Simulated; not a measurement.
# LuFe₆Ge₆: which moments are parallel?

LuFe₆Ge₆, hexagonal, space group P6/mmm (No. 191). Collinear spins, PBEsol. Red arrows stand for moments up, blue ones for moments down; the arrows' direction in space is only a way to draw them. Other atoms are drawn small. Thin lines mark a cell that repeats in the calculation.

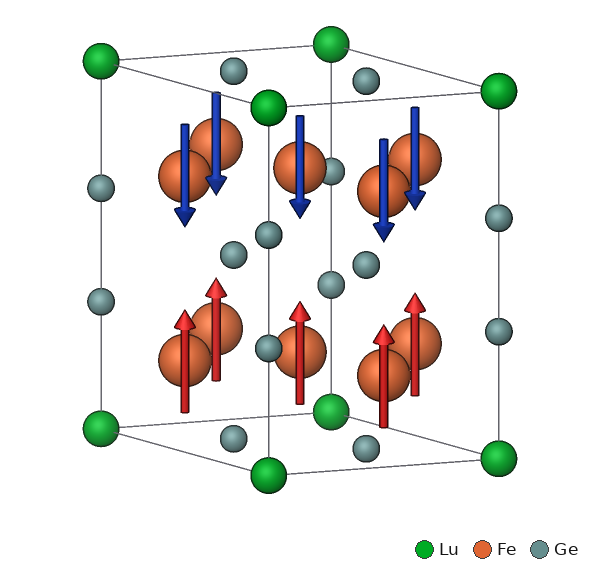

The Fe atoms carry 1.77 μB each, as the program attributes them to the atoms. Counted once each, as many moments point up as down, so the order is antiferromagnetic; the picture shows some atoms more than once. Seen from any one Fe atom, all four Fe at 2.54 Å are parallel; both Fe at 4.08 Å are antiparallel; all four Fe at 4.40 Å are parallel. One run doesn't tell whether another order has a lower energy.

Measured cost: 3.5 min on 4 threads of Arm Neoverse V2, shared host (SCF, PBEsol, spin-polarised, LuFe6Ge6, 13 atoms, k-mesh 8×8×6, cutoff 420 eV).
